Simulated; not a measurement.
# Structure of CH₄

CH₄ (space group I4̄3m, No. 217), a = 5.006 Å. The picture shows the structure after relaxing cell and atoms with PBE.

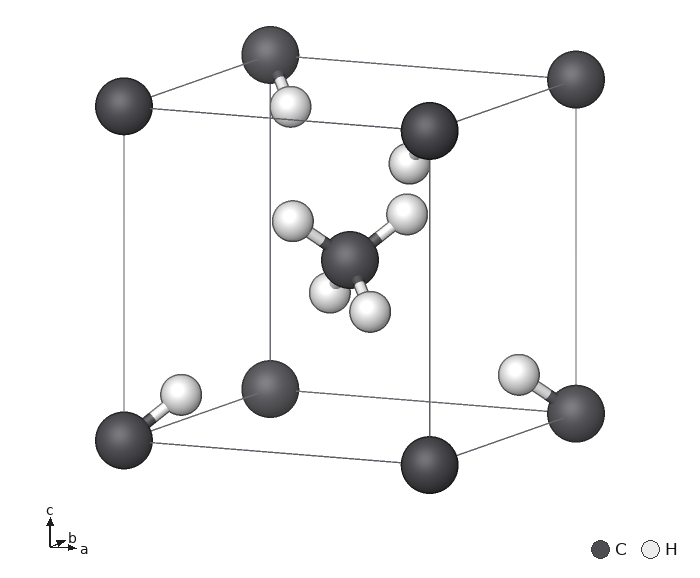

The frame is the conventional cell.

Each H has one C neighbour, 1.10 Å away. Each C is bound to four H. The bonds drawn end within small groups of atoms, which aren't bound to one another.

With 2 formula units in a cell of 125.5 Å³ the density is 0.42 g/cm³. The run says nothing on whether this crystal structure is the stable one.

Run time: 2.9 s on 1 thread of AMD EPYC 9R45 (Zen 5), shared host (cell relaxation, PBE, H4C, 5 atoms, k-mesh 8×8×8, cutoff 420 eV).
